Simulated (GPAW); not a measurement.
# The Zr L₃ edge of ZrIr

ZrIr, cubic, space group Pm3̄m (No. 221), a = 3.318 Å. Nearest to the absorbing atom are eight Ir at 2.87 Å and six Zr at 3.32 Å. The Zr L₃ edge was computed with LDA in GPAW, from dipole transitions into the empty bands. One of the 8 atoms of the repeated cell carries a core hole, and the excited electron sits in the lowest empty state. The lines are broadened by a Gaussian of 1.57 eV full width that widens to 3.5 eV at 25 eV.

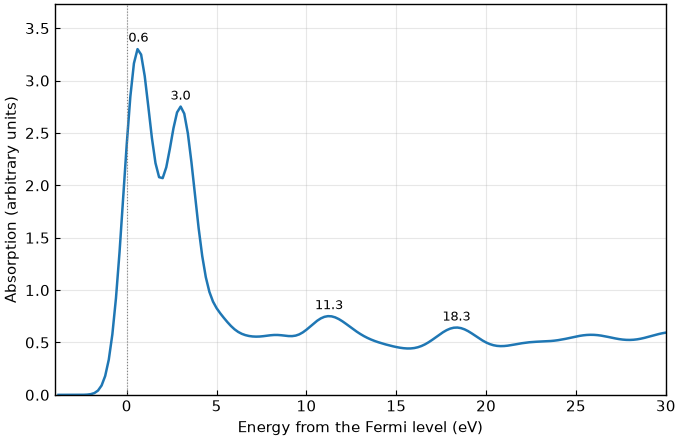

An L₃ edge shows transitions from the 2p level into empty d and, weakly, s states on the absorbing atom. The curve peaks 0.6 eV above the Fermi level; further maxima stand at 3.0 eV, 11.3 eV, 18.3 eV and 25.8 eV. Only the L₃ part is shown: the L₂ edge isn't added. The cell is small for a core hole: its images are 5.7 Å away.

What the underlying runs cost (GPAW, LDA, ZrIr, cutoff 430 eV), all on 4 MPI ranks of Intel Xeon 6975P-C (Granite Rapids), shared host:

| run | atoms | k-mesh | spectrum's k-mesh | empty bands | core hole | wall time |
| --- | --- | --- | --- | --- | --- | --- |
| SCF | 2 | 8×8×8 | – | – | – | 3.7 s |
| core-level spectrum | 8 | 5×5×5 | 6×6×6 | 130 | XCH | 91 s |
